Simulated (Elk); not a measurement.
## Electronic structure of magnetic CeAg2Ge2

Wanted: the exchange-split electronic structure of CeAg2Ge2.

Main program and level: Elk 11.2.3 (patched build); PBE; all-electron APW+lo, Dirac cores, scalar-relativistic bands.

### 1. Set-up

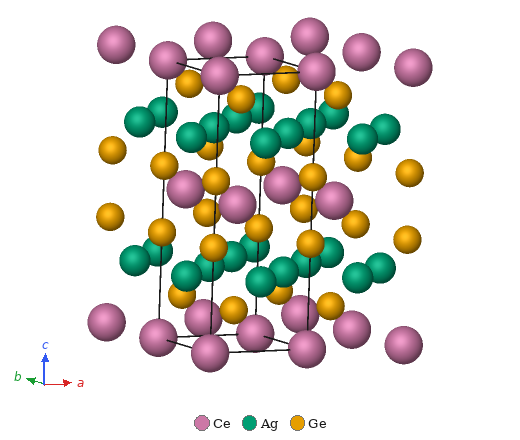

The cell as given, slightly off an axis (cerium pink, silver teal, germanium orange). 2×2×1 cells are drawn. This picture shows the conventional cell, with its axes. Some periodic images of atoms are drawn too.

Structure file:

```cif
data_structure
_symmetry_space_group_name_H-M 'I4/mmm'
_symmetry_Int_Tables_number 139
_cell_length_a 4.3000
_cell_length_b 4.3000
_cell_length_c 10.9800
_cell_angle_alpha 90.000
_cell_angle_beta 90.000
_cell_angle_gamma 90.000
_cell_volume 203.02
loop_
_atom_site_label
_atom_site_type_symbol
_atom_site_symmetry_multiplicity
_atom_site_Wyckoff_symbol
_atom_site_fract_x
_atom_site_fract_y
_atom_site_fract_z
_atom_site_occupancy
Ce1 Ce 2 a 0.00000 0.00000 0.00000 1
Ag1 Ag 4 d 0.00000 0.50000 0.25000 1
Ge1 Ge 4 e 0.00000 0.00000 0.38000 1
```

### 2. Ground-state run

Bands and densities of states are read from a converged potential, so the magnetic state comes first.

This is the lowest of the starts that converged (ferro +).

Moments are seeded by fields in the spheres (the last three columns under atoms), set against the wanted direction and reduced each loop.

Input file elk.in:

```
tasks
  0

xctype
  20

reducebf
  0.6

epsengy
  1e-05

maxscl
  100

rgkmax
  7.0

nempty
  8

swidth
  0.003

lmaxi
  3

spinpol
  .true.

sppath
  './'

avec
  -4.06291116795 4.06291116795 10.37459642420
  4.06291116795 -4.06291116795 10.37459642420
  4.06291116795 4.06291116795 -10.37459642420

atoms
  3
  'Ce.in'
  1
  0.0000000000 0.0000000000 0.0000000000   0.000000 0.000000 -0.150000
  'Ag.in'
  2
  0.7500000000 0.2500000000 0.5000000000   0.000000 0.000000 0.000000
  0.2500000000 0.7500000000 0.5000000000   0.000000 0.000000 0.000000
  'Ge.in'
  2
  0.3800000000 0.3800000000 0.0000000000   0.000000 0.000000 0.000000
  0.6200000000 0.6200000000 0.0000000000   0.000000 0.000000 0.000000

ngridk
  8 8 8
```

On the command line:

```sh
$ OMP_NUM_THREADS=4 elk
```

Numbers of over 12 decimals in the logs are rounded to 6 here.

What it wrote:

```text
Warning(init1): few empty states an atom for a second variation :    8.000000000
 they are its basis, with spin, DFT+U, afieldc (12 by default), in Hartree-Fock and RDMFT; 30 and more for pressures
Warning(gndstate): core states of species 1 leak from the muffin-tin :   0.1314591453E-03
Warning(gndstate): core states of species 3 leak from the muffin-tin :   0.5379930996E-03

--- INFO.OUT ---
┌─────────────────────────┐
│ Elk code version 11.2.3 │
└─────────────────────────┘

All units are atomic (Hartree, Bohr, etc.)

┌─────────────────────────────────────────────────┐
│ Ground-state run starting from atomic densities │
└─────────────────────────────────────────────────┘

Lattice vectors :
  -4.062911168       4.062911168       10.37459642
   4.062911168      -4.062911168       10.37459642
   4.062911168       4.062911168      -10.37459642

Species : 1 (Ce)
 parameters loaded from : Ce.in
 name : cerium
 nuclear charge    :   -58.00000000
 electronic charge :    58.00000000
 atomic mass :    255415.8431
 muffin-tin radius :    2.800000000
 number of radial points in muffin-tin :   1393
 inner part over the whole radius :   0.9900370278E-02
 number on inner part of muffin-tin    :    996
 approximate nuclear radius :   0.9281611070E-04
 number of mesh points to nuclear radius :    506
 atomic positions (lattice), magnetic fields (Cartesian) :
  1 :   0.00000000  0.00000000  0.00000000    0.00000000  0.00000000 -0.15000000

Species : 2 (Ag)
 parameters loaded from : Ag.in
 name : silver
 nuclear charge    :   -47.00000000
 electronic charge :    47.00000000
 atomic mass :    196631.6998
 muffin-tin radius :    2.509936484
 number of radial points in muffin-tin :   1193
 inner part over the whole radius :   0.9970479317E-02
 number on inner part of muffin-tin    :    849
 approximate nuclear radius :   0.8648227117E-04
 number of mesh points to nuclear radius :    426
 atomic positions (lattice), magnetic fields (Cartesian) :
  1 :  -0.25000000  0.25000000  0.50000000    0.00000000  0.00000000  0.00000000
  2 :   0.25000000 -0.25000000  0.50000000    0.00000000  0.00000000  0.00000000

Species : 3 (Ge)
 parameters loaded from : Ge.in
 name : germanium
 nuclear charge    :   -32.00000000
 electronic charge :    32.00000000
 atomic mass :    132414.6196
 muffin-tin radius :    2.316864447
 number of radial points in muffin-tin :    993
 inner part over the whole radius :   0.9852492390E-02
 number on inner part of muffin-tin    :    701
 approximate nuclear radius :   0.7637961215E-04
 number of mesh points to nuclear radius :    341
 atomic positions (lattice), magnetic fields (Cartesian) :
  1 :   0.38000000  0.38000000  0.00000000    0.00000000  0.00000000  0.00000000
  2 :  -0.38000000 -0.38000000  0.00000000    0.00000000  0.00000000  0.00000000

Total number of atoms per unit cell :    5
Total muffin-tin volume :    328.6077144
 ratio of muffin-tin to unit cell volume :   0.4797024074

Spin treatment :
 spin-polarised
 global magnetic field (Cartesian) :    0.000000000       0.000000000       0.000000000
 collinear magnetisation in z-direction

Number of Bravais lattice symmetries :   16
Number of crystal symmetries         :   16
Crystal has inversion symmetry
Real symmetric eigensolver will be used

k-point grid :      8     8     8
k-point offset :    0.000000000       0.000000000       0.000000000
k-point set is reduced with full crystal symmetry group
Total number of k-points :       59

Muffin-tin radius times maximum |G+k| :    7.000000000
 using average radius
Maximum |G+k| for APW functions       :    2.810431904
Maximum (1/2)|G+k|²                   :    3.949263745
Maximum |G| for potential and density :    12.00000000
Constant for pseudocharge density :    8
 order of it for each species :   15  15  15
 order of it for pair densities of each species (exact exchange by exxq0 0: 15) :   12  10   8
Radial integration step length :    1

G-vector grid sizes :     48    48    48
Number of G-vectors :    20027

Maximum angular momentum used for
 APW functions            :    8
 outer part of muffin-tin :    6
 inner part of muffin-tin :    3

Number of empty states         :     40
Total number of valence states :    160
Total number of core states    :    138

Third-order local-orbitals added for an l without core states : T
Total number of local-orbitals :    103

Exchange-correlation functional :     20     0     0
 Perdew-Burke-Ernzerhof, Phys. Rev. Lett. 77, 3865 (1996)
 gradient requirement :    1
 generalised gradient approximation (GGA)

Smearing type :    3
 Fermi-Dirac
Smearing width :   0.3000000000E-02
Effective electronic temperature (K) :    947.3250744

Mixing type :    3
 Broyden mixing, J. Phys. A: Math. Gen. 17, L317 (1984)

Kohn-Sham potential initialised from atomic data

┌──────────────────────────────┐
│ Self-consistent loop started │
└──────────────────────────────┘

┌─────────────────┐
│ Loop number : 1 │
└─────────────────┘

Energies :
 Fermi                       :     0.211813
 sum of occupied eigenvalues :     -14254.652711276
 electron kinetic            :      24893.880088600
 core electron kinetic       :      24145.229799435
 Coulomb                     :     -47925.752712859
 Coulomb potential           :     -38337.626658565
 nuclear-nuclear             :     -2640.2024565954
 electron-nuclear            :     -52298.209383241
 Hartree                     :      7012.6591269775
 Madelung                    :     -28756.939383577
 xc potential                :     -810.90065227356
 xc effective B-field        :    -0.51126377024948E-03
 external B-field            :      0.000000
 exchange                    :     -655.31747711050
 correlation                 :     -11.402873049170
 electron entropic           :    -0.17145882704284E-02
 total energy                :     -23698.594689007
 (external B-field energy excluded from total)

Density of states at Fermi energy :    58.89625335
 (states/Hartree/unit cell)

Estimated indirect band gap :   0.5351710159E-03
 from k-point 50 to k-point 14
Estimated direct band gap   :   0.3591045592E-02
 at k-point 31

Charges :
 core                        :    138.0000000
 valence                     :    78.00000000
 interstitial                :    8.948324525
 muffin-tins (core leakage)
  species : 1 (Ce)
   atom 1                    :    54.49071277     (  0.1808797097E-03)
  species : 2 (Ag)
   atom 1                    :    45.58548614     ( -0.3272543481E-06)
   atom 2                    :    45.58548614     ( -0.3272543481E-06)
  species : 3 (Ge)
   atom 1                    :    30.69499521     (  0.5528878437E-03)
   atom 2                    :    30.69499521     (  0.5528878437E-03)
 total in muffin-tins        :    207.0516755
 total calculated charge     :    215.9981809
 total charge                :    216.0000000
 error                       :   0.1819051804E-02

Moments :
 interstitial                :   0.7724164247E-01
 muffin-tins
  species : 1 (Ce)
   atom 1                    :   0.1560272489
  species : 2 (Ag)
   atom 1                    :  -0.5430458938E-02
   atom 2                    :  -0.5430458938E-02
  species : 3 (Ge)
   atom 1                    :  -0.8339637225E-02
   atom 2                    :  -0.8339637225E-02
 total in muffin-tins        :   0.1284870566
 total moment                :   0.2057286991

[... earlier loops left out ...]

┌──────────────────┐
│ Loop number : 29 │
└──────────────────┘

Energies :
 Fermi                       :     0.298751
 sum of occupied eigenvalues :     -14248.634906396
 electron kinetic            :      24924.855944314
 core electron kinetic       :      24147.989875618
 Coulomb                     :     -47954.176383587
 Coulomb potential           :     -38301.147885613
 nuclear-nuclear             :     -2640.2024565954
 electron-nuclear            :     -52392.385230726
 Hartree                     :      7078.4113037345
 Madelung                    :     -28803.602440780
 xc potential                :     -872.33426694870
 xc effective B-field        :    -0.86981353656955E-02
 external B-field            :      0.000000
 exchange                    :     -657.46136375312
 correlation                 :     -11.418975552929
 electron entropic           :    -0.63193773074912E-02
 total energy                :     -23698.207097956
 (external B-field energy excluded from total)

Density of states at Fermi energy :    202.6512012
 (states/Hartree/unit cell)

Estimated indirect band gap :   0.5560520790E-03
 from k-point 56 to k-point 53
Estimated direct band gap   :   0.1427560083E-02
 at k-point 56

Charges :
 core                        :    138.0000000
 valence                     :    78.00000000
 interstitial                :    7.903841677
 muffin-tins (core leakage)
  species : 1 (Ce)
   atom 1                    :    55.58077409     (  0.1314591453E-03)
  species : 2 (Ag)
   atom 1                    :    45.88152168     ( -0.3274100848E-06)
   atom 2                    :    45.88152168     ( -0.3274100848E-06)
  species : 3 (Ge)
   atom 1                    :    30.37617044     (  0.5379930996E-03)
   atom 2                    :    30.37617044     (  0.5379930996E-03)
 total in muffin-tins        :    208.0961583
 total calculated charge     :    215.9982782
 total charge                :    216.0000000
 error                       :   0.1721751751E-02

Moments :
 interstitial                :   0.5141722485E-01
 muffin-tins
  species : 1 (Ce)
   atom 1                    :   0.8146139531
  species : 2 (Ag)
   atom 1                    :  -0.3945798044E-02
   atom 2                    :  -0.3945798044E-02
  species : 3 (Ge)
   atom 1                    :  -0.5736930433E-02
   atom 2                    :  -0.5736930433E-02
 total in muffin-tins        :   0.7952484961
 total moment                :   0.8466657209

┌──────────────────────────────┐
│ Self-consistent loop stopped │
└──────────────────────────────┘

Warning : core states of species 1 leak from the muffin-tin :   0.1314591453E-03

Warning : core states of species 3 leak from the muffin-tin :   0.5379930996E-03

Wrote STATE.OUT
```

Wall time 12 min (4 threads of Arm Neoverse V1, shared host); peak memory 0.7 GiB.

Spin moment in the muffin-tin sphere by atom:

| atom | spin moment in the muffin-tin sphere (μB) |
| --- | --- |
| Ce1 | 0.815 |
| Ag2 | -0.004 |
| Ag3 | -0.004 |
| Ge4 | -0.006 |
| Ge5 | -0.006 |

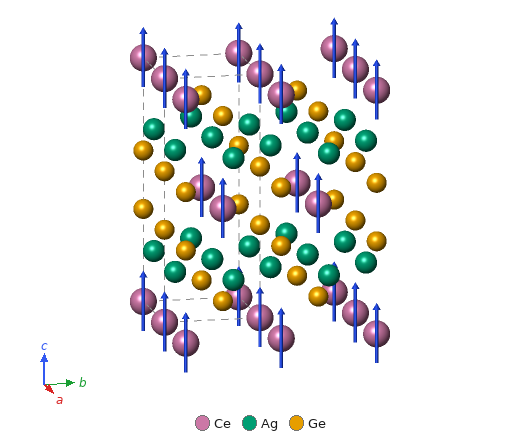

Spin moment in the muffin-tin sphere as arrows, the longest 0.815 μB. Up and down stand for the sign. Arrows give size and sign along the axis of quantisation, drawn up and down the page. 2×2×1 conventional cells are drawn. Some periodic images of atoms are drawn too.

Numbers from this step:

```
density of states at the Fermi level : 7.447 states/eV/cell
moment between the spheres           : 0.05142 μB
magnetization                        : 0.8467 μB
final state                          : ferromagnetic
```

### 3. Bands and density of states

The potential is kept. Point names follow a standard table for this cell's lattice and can differ from other conventions. The density of states is interpolated from the levels on the mesh (so its value at the Fermi level can differ from the smeared one of the ground-state run), and the bands are solved anew along a path of special points.

elk.in: that of step 2 with these lines changed.

```diff
@@ -1,3 +1,7 @@
 tasks
-  0
+  10
+  20
+  15
+  33
+  73
 
@@ -42,3 +46,3 @@
   1
-  0.0000000000 0.0000000000 0.0000000000   0.000000 0.000000 -0.150000
+  0.0000000000 0.0000000000 0.0000000000   0.000000 0.000000 -0.000150
   'Ag.in'
@@ -54 +58,22 @@
   8 8 8
+
+wplot
+  300 60 1
+  -0.35000 0.25000
+
+plot1d
+  7 84
+  0.00000000 0.00000000 0.00000000
+  0.00000000 0.00000000 0.50000000
+  0.25000000 0.25000000 0.25000000
+  0.00000000 0.50000000 0.00000000
+  0.00000000 0.00000000 0.00000000
+  0.50000000 0.50000000 -0.50000000
+  0.28834178 0.71165822 -0.28834178
+
+plot3d
+  0 0 0
+  1 0 0
+  0 1 0
+  0 0 1
+  32 32 32
```

On the command line:

```sh
$ OMP_NUM_THREADS=4 elk
```

What it wrote:

```text
┌─────────────────────────────────┐
│ Elk code version 11.2.3 started │
└─────────────────────────────────┘

Info(readinput): the functional depends on the density's gradient
 muffin-tin radial points multiplied by    2.00000
 (not where nrmtscf is given)

┌───────────────────┐
│ Current task : 10 │
└───────────────────┘
Info(checkmt): changed muffin-tin radius of species 2 (Ag) from   2.6000 to   2.5099
Info(checkmt): changed muffin-tin radius of species 3 (Ge) from   2.4000 to   2.3169

Info(writedos):
 Total density of states written to TDOS.OUT

 Partial density of states written to PDOS_Sss_Aaaaa.OUT
 for all species and atoms

 Spin-quantisation axis :    0.000000000       0.000000000       1.000000000

 Eigenvalues of a random matrix symmetrised with the site
 symmetries in the Yₗₘ basis written to ELMIREP.OUT for all
 species and atoms. Degenerate eigenvalues correspond to
 irreducible representations of each site symmetry group

 Interstitial density of states written to IDOS.OUT

 Fermi energy is at zero in plots

 DOS units are states/Hartree/unit cell

┌───────────────────┐
│ Current task : 20 │
└───────────────────┘

Info(bandstr):
 Band structure plot written to BAND.OUT

 Fermi energy is at zero in plot

 Vertex location lines written to BANDLINES.OUT

┌───────────────────┐
│ Current task : 15 │
└───────────────────┘

Warning(init1): few empty states an atom for a second variation :    8.000000000
 they are its basis, with spin, DFT+U, afieldc (12 by default), in Hartree-Fock and RDMFT; 30 and more for pressures

Info(writelsj):
 muffin-tin L, S and J expectation values written to LSJ.OUT

┌───────────────────┐
│ Current task : 33 │
└───────────────────┘

Info(rhoplot): 3D density plot written to RHO3D.OUT

┌───────────────────┐
│ Current task : 73 │
└───────────────────┘

Info(vecplot):
 3D magnetisation density written to MAG3D.OUT

┌──────────────────┐
│ Elk code stopped │
└──────────────────┘
```

Elapsed: 4 min, on 4 threads; peak memory 0.85 GiB; 12 min of CPU time.

Electronic bands along the path, in eV, zero at the Fermi level; # counts the bands kept:

| point | up #15 | up #16 | up #17 | up #18 | down #15 | down #16 | down #17 | down #18 |
| --- | --- | --- | --- | --- | --- | --- | --- | --- |
| Γ | -0.62 | -0.17 | -0.16 | 0.13 | -0.51 | 0.15 | 0.16 | 0.53 |
| X | -2.15 | -1.88 | 0.02 | 0.13 | -2.10 | -1.84 | 0.54 | 0.58 |
| P | -2.01 | -2.01 | -0.06 | 0.13 | -1.96 | -1.96 | 0.30 | 0.60 |
| N | -0.40 | -0.07 | 0.13 | 0.20 | -0.19 | 0.29 | 0.45 | 0.64 |
| Γ | -0.62 | -0.17 | -0.16 | 0.13 | -0.51 | 0.15 | 0.16 | 0.53 |
| M | -0.33 | -0.11 | 0.11 | 0.17 | -0.23 | 0.28 | 0.53 | 0.64 |
| S | -1.24 | -0.02 | 0.10 | 0.13 | -1.18 | 0.56 | 0.63 | 0.64 |

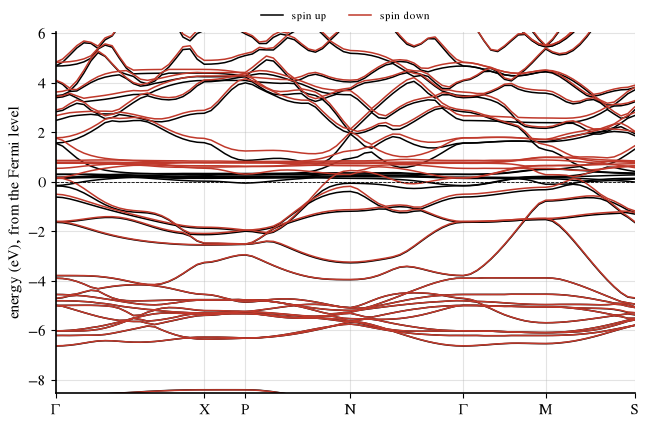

Electronic bands along the path; the two colours are the two spins.

The density of states has structure finer than the step of the table below, so its rows give means over 1 eV, whole bins alone (the curve runs from -9.52 to 6.75 eV). Peaks (eV: height): up -5.0: 8.34, 0.2: 20.7; down -5.0: 8.37, 0.7: 20.7; Ce1 f up 0.2: 19.2; Ce1 f down 0.7: 19.0; Ag2 d up -5.9: 1.92, -5.6: 3.13, -5.0: 3.63.

The density of states by energy, zero at the Fermi level; means over each step; 7 of 8 lines; values in states/eV/cell:

| energy (eV) | up | down | Ce1 f up | Ce1 f down | Ag2 d up | Ag2 d down | Ge4 p up |
| --- | --- | --- | --- | --- | --- | --- | --- |
| -9 | 0.938 | 0.943 | 0.00106 | 0.00100 | 0.0794 | 0.0802 | 0.0128 |
| -8 | 0.0575 | 0.0522 | 1.6e-4 | 1.4e-4 | 0.00630 | 0.00572 | 7.2e-4 |
| -7 | 0.0255 | 0.0231 | 0 | 0 | 0.00737 | 0.00666 | 0.00126 |
| -6 | 4.09 | 4.08 | 0.00302 | 0.00271 | 1.52 | 1.52 | 0.102 |
| -5 | 5.61 | 5.62 | 0.00493 | 0.00438 | 2.34 | 2.34 | 0.0671 |
| -4 | 0.874 | 0.865 | 0.00431 | 0.00366 | 0.192 | 0.190 | 0.0565 |
| -3 | 0.806 | 0.780 | 0.00722 | 0.00546 | 0.0904 | 0.0862 | 0.0668 |
| -2 | 1.46 | 1.40 | 0.0268 | 0.0168 | 0.131 | 0.129 | 0.136 |
| -1 | 1.47 | 1.43 | 0.142 | 0.0593 | 0.0928 | 0.0953 | 0.131 |
| 0 | 7.01 | 1.15 | 6.07 | 0.433 | 0.0497 | 0.0433 | 0.0526 |
| 1 | 1.22 | 7.01 | 0.403 | 5.97 | 0.0440 | 0.0492 | 0.0542 |
| 2 | 1.19 | 1.23 | 0.0690 | 0.174 | 0.0488 | 0.0471 | 0.0533 |
| 3 | 1.81 | 1.73 | 0.0528 | 0.0747 | 0.0439 | 0.0451 | 0.0715 |
| 4 | 2.21 | 2.30 | 0.0398 | 0.0555 | 0.0447 | 0.0460 | 0.141 |
| 5 | 1.28 | 1.39 | 0.0172 | 0.0215 | 0.0310 | 0.0319 | 0.0827 |
| 6 | 1.00 | 1.00 | 0.0153 | 0.0168 | 0.0226 | 0.0227 | 0.0694 |

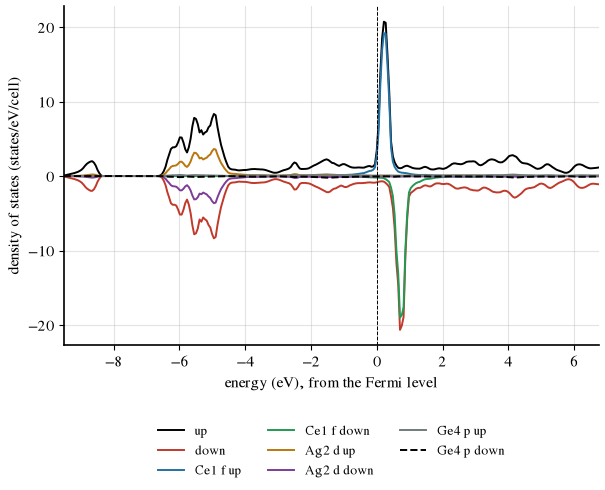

Density of states, plotted against energy. Down spins are drawn negative.

### 4. Results

```
state          : ferromagnetic
largest moment : 0.815 μB
```

What this shows: Right at the Fermi level (the table gives means over its steps) the density of states is 3.4 states/eV a cell for spin up and 0.83 for spin down. Within the window shown, the centres of the Ce1 f states of the two spins lie 0.53 eV apart, a rough measure of the splitting of the spins. The state is the lowest of the starts that converged; no opposed start was among them. These are Kohn–Sham levels without spin–orbit coupling. Open f shells have many stationary orbital fillings, so the state need not be the lowest, and spin-only moments miss the orbital part. Without a U the functional spreads the 4f electrons too much, so the state and its energies are unreliable.

[Logs and program files are shortened in this print: banners, set-up blocks, solver, clock and traceback lines can be left out without a mark of their own.]

[Logs are printed without paths, hosts, clocks, repeated set-up lines and the standing remarks that a program may print on its own settings, such as how far it seeks lower states.]

[Hosts, paths, dates, database ids (printed as entryN), source tags and the programs' standing remarks are cut or masked in the printed files.]

[Where a cell is said to come from a database of computed structures, the database is the Materials Project.]
